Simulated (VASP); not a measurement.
# ZnSe (Stilleite) with rev-vdW-DF2: from relaxation to properties, part 3 of 5

Wanted: the relaxed cell of ZnSe (Stilleite) and its properties. The start is a cell from a database of measured crystal structures.

VASP 6.6.1, plane waves and PAW; the level of theory is named at each step.

So far, gap on the k-mesh (eV): step 2 (full relaxation (rev-vdW-DF2)) 1.11; step 6 (total and projected DOS (rev-vdW-DF2)) 1.11. The relaxed cell has a = 5.693 Å (conventional setting).

## (7) Independent-particle dielectric function (rev-vdW-DF2)

Level of this step: rev-vdW-DF2; plane waves and PAW (Zn, Se) (VASP).

LOPTICS sums transitions from filled to empty bands. NBANDS is raised for it.

Contents of INCAR:

```
SYSTEM = ZnSe
PREC = Accurate
ENCUT = 400
EDIFF = 1E-06
NELM = 100
ISMEAR = 0
SIGMA = 0.05
LREAL = .FALSE.
ALGO = Normal
GGA = MK
AGGAC = 0
LUSE_VDW = .TRUE.
PARAM1 = 0.1234
PARAM2 = 0.711357
ZAB_VDW = -1.8867
LASPH = .TRUE.
NBANDS = 25
LORBIT = 11
LWAVE = .FALSE.
LCHARG = .FALSE.
KPAR = 2
LOPTICS = .TRUE.
NEDOS = 1500
CSHIFT = 0.1
```

Contents of POSCAR:

```
ZnSe
1.0
    0.0000000000      2.8464735137      2.8464735137
    2.8464735137      0.0000000000      2.8464735137
    2.8464735137      2.8464735137      0.0000000000
Zn Se
1 1
Direct
    0.0000000000      0.0000000000      0.0000000000
    0.2500000000      0.2500000000      0.2500000000
```

Contents of KPOINTS:

```
Automatic mesh
0
Gamma
12 12 12
0 0 0
```

PAW data sets: Zn and Se (PBE family, release 64).

Launch:

```bash
> mpirun -np 2 vasp_std
```

The program printed:

```text
[... set-up lines as in an earlier step ...]
 entering main loop
       N       E                     dE             d eps       ncg     rms          rms(c)
DAV:   1     0.103856506879E+03    0.10386E+03   -0.65298E+03  3649   0.673E+02
DAV:   2     0.643596248295E+01   -0.97421E+02   -0.87484E+02  3816   0.188E+02
DAV:   3    -0.207553126118E+01   -0.85115E+01   -0.83969E+01  4465   0.521E+01
DAV:   4    -0.216879915614E+01   -0.93268E-01   -0.93213E-01  3971   0.559E+00
DAV:   5    -0.216904716602E+01   -0.24801E-03   -0.24800E-03  4530   0.283E-01    0.449E+00
DAV:   6    -0.189987690011E+01    0.26917E+00   -0.26513E-01  4749   0.147E+01    0.340E+00
DAV:   7    -0.187952159627E+01    0.20355E-01   -0.87131E-02  4270   0.199E+00    0.147E+00
DAV:   8    -0.187847418787E+01    0.10474E-02   -0.31068E-03  4809   0.546E-01    0.422E-01
DAV:   9    -0.187840581384E+01    0.68374E-04   -0.94655E-04  3921   0.166E-01    0.610E-02
DAV:  10    -0.187844195627E+01   -0.36142E-04   -0.91549E-05  4277   0.456E-02    0.212E-02
DAV:  11    -0.187843865202E+01    0.33043E-05   -0.91711E-06  4179   0.219E-02    0.638E-03
DAV:  12    -0.187843905650E+01   -0.40448E-06   -0.15099E-06  4089   0.623E-03
   1 F= -.18784391E+01 E0= -.18784391E+01  d E =-.255089E-11
 optical routines
 imaginary and real dielectric function
 recalculating local potential from charge density
 direction            1
 direction            2
 direction            3
```

Wall time 60 s (2 MPI ranks of AMD EPYC 7R43, shared host); peak memory 0.67 GiB.

OUTCAR, selected parts (step 7):

```text
   k-points           NKPTS =     72   k-points in BZ     NKDIM =     72   number of bands    NBANDS=     25

   NELECT =      18.0000    total number of electrons

 E-fermi :   1.6037

 k-point     1 :       0.0000    0.0000    0.0000
  band No.  band energies     occupation
    ...
      5      -4.8299      2.00000
      6      -4.8299      2.00000
      7       1.3989      2.00000
      8       1.3989      2.00000
      9       1.3989      2.00000
     10       2.5084      0.00000
     11       7.1740      0.00000
     12       7.1740      0.00000
     13       7.1740      0.00000
     14      11.1308      0.00000
    ...

  Total       -0.0016796     -0.0016796     -0.0016796      0.0000000     -0.0000000     -0.0000000
  in kB       -0.0583403     -0.0583403     -0.0583403      0.0000000     -0.0000000     -0.0000000
  external PRESSURE =      -0.0583403 kB  Pullay stress =       0.0000000 kB

  FREE ENERGIE OF THE ION-ELECTRON SYSTEM (eV)
  ---------------------------------------------------
  free  energy   TOTEN  =        -1.8784390565 eV

  energy  without entropy=       -1.8784390565  energy(sigma->0) =       -1.87843906

Total vdW correction in eV:      3.3261750

Total vdW correction in eV:      3.3261750

 plasma frequency squared (from intraband transitions) (eV^2)
  --------------------------------------------------------------------------------------
       0.000       0.000      -0.000
       0.000       0.000       0.000
      -0.000       0.000       0.000

[... 9 parts as in an earlier step ...]

[... 8 further parts left out ...]
```

These are independent-particle spectra without excitons or local fields, and fine structure depends on the mesh and on CSHIFT.

Numbers from this step:

| Property | Result |
| --- | --- |
| bands | 25 |
| Fermi energy | 1.604 eV |
| pressure | -0.005834 GPa |

The imaginary dielectric function, xx has structure finer than the step of the table below, so its rows give means over 2 eV, whole bins alone (the curve runs from 0 to 25.0 eV). Peaks (eV: height): 3.8: 8.89, 5.2: 18.1, 5.8: 13.8, 6.9: 9.36.

The imaginary dielectric function, xx by photon energy; means over each step:

| photon energy (eV) | imaginary dielectric function, xx |
| --- | --- |
| 2 | 1.82 |
| 4 | 6.76 |
| 6 | 9.88 |
| 8 | 5.07 |
| 10 | 2.04 |
| 12 | 1.12 |
| 14 | 0.640 |
| 16 | 0.497 |
| 18 | 0.366 |
| 20 | 0.342 |
| 22 | 0.246 |

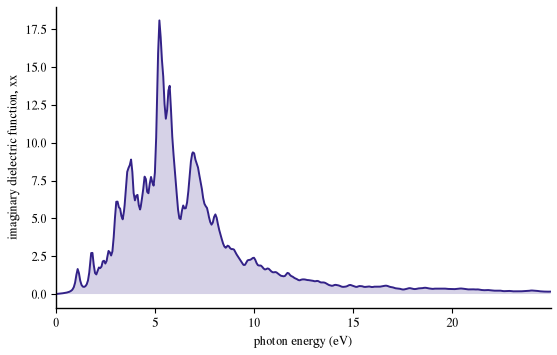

Imaginary dielectric function, xx, plotted against photon energy.

Real dielectric function, xx against photon energy:

| photon energy (eV) | real dielectric function, xx |
| --- | --- |
| 0 | 8.04 |
| 2 | 8.41 |
| 4 | 6.57 |
| 6 | -3.55 |
| 8 | -2.21 |
| 10 | -1.57 |
| 12 | -1.02 |
| 14 | -0.374 |
| 16 | 0.0124 |
| 18 | 0.175 |
| 20 | 0.303 |
| 22 | 0.336 |
| 24 | 0.473 |

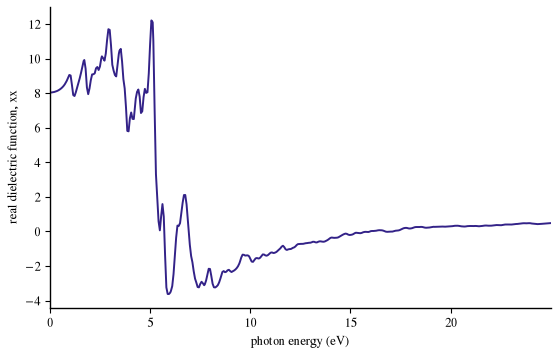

Real dielectric function, xx, plotted against photon energy.

The mean of ε2 over directions passes 5 % of its top at 1.04 eV, against a least direct gap of 1.11 eV on this mesh; what lies under the gap is the tail of the broadening by CSHIFT.

## (8) Bands along the symmetry lines (rev-vdW-DF2 + SOC)

This step: rev-vdW-DF2, spin-orbit coupling; plane waves and PAW (Zn, Se) (VASP 6.6.1).

Levels along the symmetry lines show where the bands peak and cross; KPOINTS_OPT computes them in the converged potential. Spin-orbit coupling needs spinors and the noncollinear program, where each band holds one electron.

INCAR: that of step 7 with these lines changed.

```diff
@@ -16,3 +16,7 @@
 LASPH = .TRUE.
-NBANDS = 25
+LNONCOLLINEAR = .TRUE.
+MAGMOM = 0 0 0 0 0 0
+NBANDS = 30
+GGA_COMPAT = .FALSE.
+LSORBIT = .TRUE.
 LORBIT = 11
@@ -21,4 +25 @@
 KPAR = 2
-LOPTICS = .TRUE.
-NEDOS = 1500
-CSHIFT = 0.1
```

POSCAR is that of step 7.

Contents of KPOINTS:

```
Automatic mesh
0
Gamma
7 7 7
0 0 0
```

Contents of KPOINTS_OPT:

```
Line mode
16
Line-mode
Reciprocal
  0.00000000   0.00000000   0.00000000 GAMMA
  0.50000000   0.00000000   0.50000000 X

  0.50000000   0.00000000   0.50000000 X
  0.50000000   0.25000000   0.75000000 W

  0.50000000   0.25000000   0.75000000 W
  0.37500000   0.37500000   0.75000000 K

  0.37500000   0.37500000   0.75000000 K
  0.00000000   0.00000000   0.00000000 GAMMA

  0.00000000   0.00000000   0.00000000 GAMMA
  0.50000000   0.50000000   0.50000000 L

  0.50000000   0.50000000   0.50000000 L
  0.62500000   0.25000000   0.62500000 U

  0.62500000   0.25000000   0.62500000 U
  0.50000000   0.25000000   0.75000000 W

  0.50000000   0.25000000   0.75000000 W
  0.50000000   0.50000000   0.50000000 L

  0.50000000   0.50000000   0.50000000 L
  0.37500000   0.37500000   0.75000000 K

  0.62500000   0.25000000   0.62500000 U
  0.50000000   0.00000000   0.50000000 X
```

Launch:

```bash
> mpirun -np 2 vasp_ncl
```

The program printed:

```text
[... set-up lines as in an earlier step ...]
 entering main loop
       N       E                     dE             d eps       ncg     rms          rms(c)
DAV:   1     0.114906911554E+03    0.11491E+03   -0.70453E+03  1800   0.114E+03
DAV:   2     0.887398846245E+01   -0.10603E+03   -0.10008E+03  1834   0.280E+02
DAV:   3    -0.198572888963E+01   -0.10860E+02   -0.10732E+02  2144   0.909E+01
DAV:   4    -0.219036911318E+01   -0.20464E+00   -0.20445E+00  2040   0.132E+01
DAV:   5    -0.219141711228E+01   -0.10480E-02   -0.10480E-02  2096   0.896E-01    0.451E+00
DAV:   6    -0.191180404725E+01    0.27961E+00   -0.47946E-01  2472   0.249E+01    0.341E+00
DAV:   7    -0.189937289253E+01    0.12431E-01   -0.24192E-01  2034   0.408E+00    0.145E+00
DAV:   8    -0.189899603189E+01    0.37686E-03   -0.41618E-03  2012   0.657E-01    0.557E-01
DAV:   9    -0.189892525186E+01    0.70780E-04   -0.70079E-04  2304   0.428E-01    0.237E-01
DAV:  10    -0.189896420114E+01   -0.38949E-04   -0.10126E-04  2002   0.867E-02    0.550E-02
DAV:  11    -0.189898526462E+01   -0.21063E-04   -0.21682E-05  2266   0.968E-02    0.123E-02
DAV:  12    -0.189898625718E+01   -0.99256E-06   -0.87337E-06  2132   0.651E-02
   1 F= -.18989863E+01 E0= -.18989863E+01  d E =-.984218E-12  mag=    -0.0000     0.0000    -0.0000
 Start KPOINTS_OPT (optional k-point list driver)
k-point batch [1-30\160]
       N       E                     dE             ncg
DAV:   1     0.115238614467E+04   -0.10651E+05     1808
DAV:   2    -0.199589706132E+04   -0.31483E+04     1800
DAV:   3    -0.230922744792E+04   -0.31333E+03     2164
DAV:   4    -0.231490145564E+04   -0.56740E+01     2080
DAV:   5    -0.231492695416E+04   -0.25499E-01     2190
DAV:   6    -0.231492715996E+04   -0.20580E-03     2090
DAV:   7    -0.231492716229E+04   -0.23334E-05     1990
DAV:   8    -0.231492716240E+04   -0.10456E-06     1508
[...]
k-point batch [151-160\160]
       N       E                     dE             ncg
DAV:   1     0.106649335188E+05   -0.49971E+04      600
DAV:   2     0.961937269662E+04   -0.10456E+04      608
DAV:   3     0.952043872785E+04   -0.98934E+02      750
DAV:   4     0.951895938010E+04   -0.14793E+01      706
DAV:   5     0.951895297881E+04   -0.64013E-02      760
DAV:   6     0.951895292979E+04   -0.49021E-04      726
DAV:   7     0.951895292928E+04   -0.50626E-06      640
```

Elapsed: 3.1 min, on 2 MPI ranks; peak memory 0.83 GiB.

From OUTCAR (step 8):

```text
   k-points           NKPTS =     30   k-points in BZ     NKDIM =     30   number of bands    NBANDS=     30

   NELECT =      18.0000    total number of electrons

 E-fermi :   1.7454

 k-point     1 :       0.0000    0.0000    0.0000
  band No.  band energies     occupation
    ...
     14       1.1455      1.00000
     15       1.5279      1.00000
     16       1.5279      1.00000
     17       1.5279      1.00000
     18       1.5279      1.00000
     19       2.5096      0.00000
     20       2.5096      0.00000
     21       7.0762      0.00000
     22       7.0762      0.00000
     23       7.2220      0.00000
    ...

Total vdW correction in eV:      3.3265865

  Total        0.0047003      0.0047003      0.0047003      0.0000000      0.0000000      0.0000000
  in kB        0.1632603      0.1632603      0.1632603      0.0000000      0.0000000      0.0000000
  external PRESSURE =       0.1632603 kB  Pullay stress =       0.0000000 kB

 POSITION                                       TOTAL-FORCE (eV/Angst)
 -----------------------------------------------------------------------------------
      0.00000      0.00000      0.00000         0.000000      0.000000      0.000000
      1.42324      1.42324      1.42324        -0.000000     -0.000000     -0.000000
 -----------------------------------------------------------------------------------
    total drift:                                0.000001      0.000001      0.000001

  FREE ENERGIE OF THE ION-ELECTRON SYSTEM (eV)
  ---------------------------------------------------
  free  energy   TOTEN  =        -1.8989862572 eV

  energy  without entropy=       -1.8989862572  energy(sigma->0) =       -1.89898626

Total vdW correction in eV:      3.3265507

 Spin-Orbit-Coupling matrix elements
 Ion:    1  E_soc:     -0.0086309
 Ion:    2  E_soc:     -0.0374493

 magnetization (x)
# of ion       s       p       d       tot
------------------------------------------
    1        0.000  -0.000  -0.000   0.000
    2        0.000   0.000   0.000   0.000
--------------------------------------------------
tot          0.000  -0.000  -0.000   0.000

 magnetization (y)
# of ion       s       p       d       tot
------------------------------------------
    1        0.000  -0.000  -0.000   0.000
    2        0.000   0.000   0.000   0.000
--------------------------------------------------
tot          0.000  -0.000  -0.000   0.000

 magnetization (z)
# of ion       s       p       d       tot
------------------------------------------
    1       -0.000   0.000  -0.000  -0.000
    2        0.000   0.000   0.000   0.000
--------------------------------------------------
tot         -0.000   0.000  -0.000  -0.000

[... 6 parts as in an earlier step ...]

[... 10 further parts left out ...]
```

Numbers from this step:

* bands: 30
* irreducible k-points: 30
* free energy (TOTEN): -1.899 eV
* Fermi energy: 1.745 eV
* pressure: 0.01633 GPa
* least gap on mesh and path: 0.9815 eV
* least direct gap on mesh and path: 0.9816 eV

On-site spin-orbit energy by atom:

| atom | on-site spin-orbit energy (eV) |
| --- | --- |
| Zn1 | -0.0086 |
| Se2 | -0.0374 |

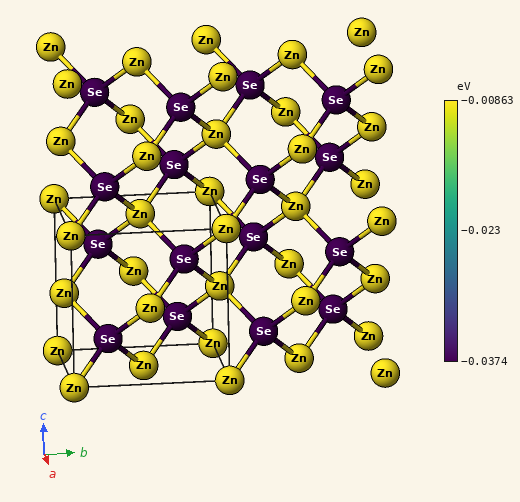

Atoms coloured by on-site spin-orbit energy. Bonds to atoms that aren't drawn are left out. 1×2×2 conventional cells are drawn. Some periodic images of atoms are drawn too.

The electronic bands at the labelled points (eV, zero at the valence-band top; v1 is the highest filled band, c1 the lowest empty one):

| point | v4 | v3 | v2 | v1 | c1 | c2 | c3 | c4 |
| --- | --- | --- | --- | --- | --- | --- | --- | --- |
| Γ | 0.00 | 0.00 | 0.00 | 0.00 | 0.98 | 0.98 | 5.55 | 5.55 |
| X | -2.35 | -2.35 | -2.18 | -2.18 | 2.80 | 2.80 | 3.26 | 3.26 |
| W | -2.97 | -2.79 | -2.72 | -2.71 | 5.15 | 5.28 | 5.34 | 5.39 |
| K | -3.23 | -3.12 | -1.88 | -1.88 | 3.38 | 3.39 | 5.32 | 5.43 |
| Γ | 0.00 | 0.00 | 0.00 | 0.00 | 0.98 | 0.98 | 5.55 | 5.55 |
| L | -1.09 | -1.09 | -0.86 | -0.86 | 2.30 | 2.30 | 6.18 | 6.18 |
| U | -3.23 | -3.12 | -1.88 | -1.88 | 3.38 | 3.39 | 5.32 | 5.43 |
| W | -2.97 | -2.79 | -2.72 | -2.71 | 5.15 | 5.28 | 5.34 | 5.39 |
| L | -1.09 | -1.09 | -0.86 | -0.86 | 2.30 | 2.30 | 6.18 | 6.18 |
| K | -3.23 | -3.12 | -1.88 | -1.88 | 3.38 | 3.39 | 5.32 | 5.43 |
| jump to U | -3.23 | -3.12 | -1.88 | -1.88 | 3.38 | 3.39 | 5.32 | 5.43 |
| X | -2.35 | -2.35 | -2.18 | -2.18 | 2.80 | 2.80 | 3.26 | 3.26 |

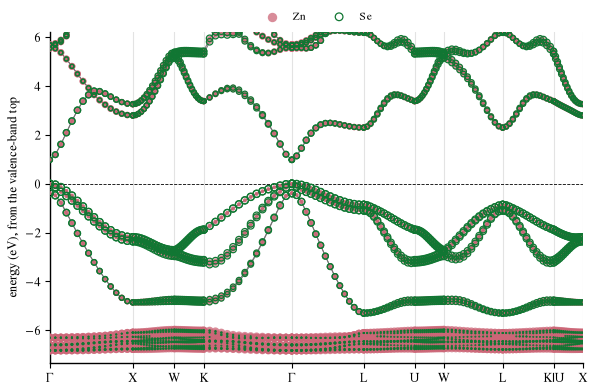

Electronic bands along the path; dots are coloured as in the legend, and their area grows with the weight.

The gap moves by -0.13 eV against rev-vdW-DF2, which ran on another mesh.

## (9) Starting orbitals for the hybrid

This step: PBEsol; plane waves and PAW (Zn, Se) (VASP 6.6.1).

A hybrid converges badly from random orbitals, so a cheap semilocal run writes a WAVECAR on the same mesh first.

Contents of INCAR:

```
SYSTEM = ZnSe
PREC = Accurate
ENCUT = 400
EDIFF = 1E-05
NELM = 100
ISMEAR = 0
SIGMA = 0.05
LREAL = .FALSE.
ALGO = Normal
GGA = PS
NBANDS = 15
LORBIT = 11
LWAVE = .TRUE.
LCHARG = .FALSE.
KPAR = 2
```

POSCAR is that of step 8.

Contents of KPOINTS:

```
Automatic mesh
0
Gamma
4 4 4
0 0 0
```

Launch:

```bash
> mpirun -np 2 vasp_std
```

The program printed:

```text
[banner, memory and clock lines left out]
running    2 mpi-ranks, on    1 nodes
 distrk:  each k-point on    1 cores,    2 groups
 distr:  one band on    1 cores,    1 groups

 POSCAR found type information on POSCAR ZnSe
 POSCAR found :  2 types and       2 ions
 [... a notice as in an earlier step ...]

 LDA part: xc-table for (Slater+PW92), standard interpolation
 POSCAR, INCAR and KPOINTS ok, starting setup
 FFT: planning ... GRIDC
 FFT: planning ... GRID_SOFT
 FFT: planning ... GRID
 WAVECAR not read
 entering main loop
       N       E                     dE             d eps       ncg     rms          rms(c)
DAV:   1     0.738277837446E+02    0.73828E+02   -0.76751E+03   240   0.114E+03
DAV:   2    -0.260707006835E+01   -0.76435E+02   -0.72500E+02   275   0.219E+02
DAV:   3    -0.698213199006E+01   -0.43751E+01   -0.43621E+01   289   0.554E+01
DAV:   4    -0.701572461222E+01   -0.33593E-01   -0.33589E-01   296   0.539E+00
DAV:   5    -0.701589604389E+01   -0.17143E-03   -0.17143E-03   310   0.339E-01    0.456E+00
DAV:   6    -0.671643996742E+01    0.29946E+00   -0.68450E-01   335   0.281E+01    0.358E+00
DAV:   7    -0.669555855039E+01    0.20881E-01   -0.17791E-01   254   0.396E+00    0.155E+00
DAV:   8    -0.669324067829E+01    0.23179E-02   -0.42118E-03   329   0.676E-01    0.436E-01
DAV:   9    -0.669310383772E+01    0.13684E-03   -0.93914E-04   268   0.299E-01    0.684E-02
DAV:  10    -0.669317037476E+01   -0.66537E-04   -0.18902E-04   284   0.171E-01    0.196E-02
DAV:  11    -0.669316500847E+01    0.53663E-05   -0.32825E-05   291   0.850E-02
   1 F= -.66931650E+01 E0= -.66931650E+01  d E =-.127264E-13
 writing wavefunctions
```

Run time: 4.2 s. Hardware: 2 MPI ranks; peak memory 0.23 GiB.

From OUTCAR (step 9):

```text
   k-points           NKPTS =      8   k-points in BZ     NKDIM =      8   number of bands    NBANDS=     15

   NELECT =      18.0000    total number of electrons

 E-fermi :   1.6593

 k-point     1 :       0.0000    0.0000    0.0000
  band No.  band energies     occupation
    ...
      5      -4.7725      2.00000
      6      -4.7725      2.00000
      7       1.4075      2.00000
      8       1.4075      2.00000
      9       1.4075      2.00000
     10       2.5082      0.00000
     11       7.1169      0.00000
     12       7.1169      0.00000
     13       7.1169      0.00000
     14      11.0747      0.00000
    ...

  Total       -0.4520767     -0.4520767     -0.4520767      0.0000000      0.0000000      0.0000000
  in kB      -15.7025880    -15.7025880    -15.7025880      0.0000000      0.0000000      0.0000000
  external PRESSURE =     -15.7025880 kB  Pullay stress =       0.0000000 kB

 POSITION                                       TOTAL-FORCE (eV/Angst)
 -----------------------------------------------------------------------------------
      0.00000      0.00000      0.00000        -0.000000      0.000000     -0.000000
      1.42324      1.42324      1.42324         0.000000     -0.000000      0.000000
 -----------------------------------------------------------------------------------
    total drift:                                0.000001      0.000001      0.000001

  FREE ENERGIE OF THE ION-ELECTRON SYSTEM (eV)
  ---------------------------------------------------
  free  energy   TOTEN  =        -6.6931650085 eV

  energy  without entropy=       -6.6931650085  energy(sigma->0) =       -6.69316501

[... 6 parts as in an earlier step ...]

[... 10 further parts left out ...]
```

A gap read on the k-mesh alone can miss the band edges.

This step gave:

* SCF cycles: 11
* bands: 15
* irreducible k-points: 8
* free energy (TOTEN): -6.693 eV
* Fermi energy: 1.659 eV
* pressure: -1.570 GPa
* gap on the k-mesh: 1.101 eV
* least direct gap on the k-mesh: 1.101 eV

(Part 3 of 5 ends here.)

[Lines on the potential files, build, host, timing and source positions are cut from VASP's logs without a mark.]

[Logs are printed without paths, hosts, clocks, repeated set-up lines and the standing remarks that a program may print on its own settings, such as how far it seeks lower states.]

[Hosts, paths, dates, database ids (printed as entryN), source tags and the programs' standing remarks are cut or masked in the printed files.]

[A measured line is paired with the nearest computed mode of its activity, which favours agreement.]

[In band tables of VASP the shares of atoms and orbitals are scaled to a sum of 1 inside the atoms' spheres.]
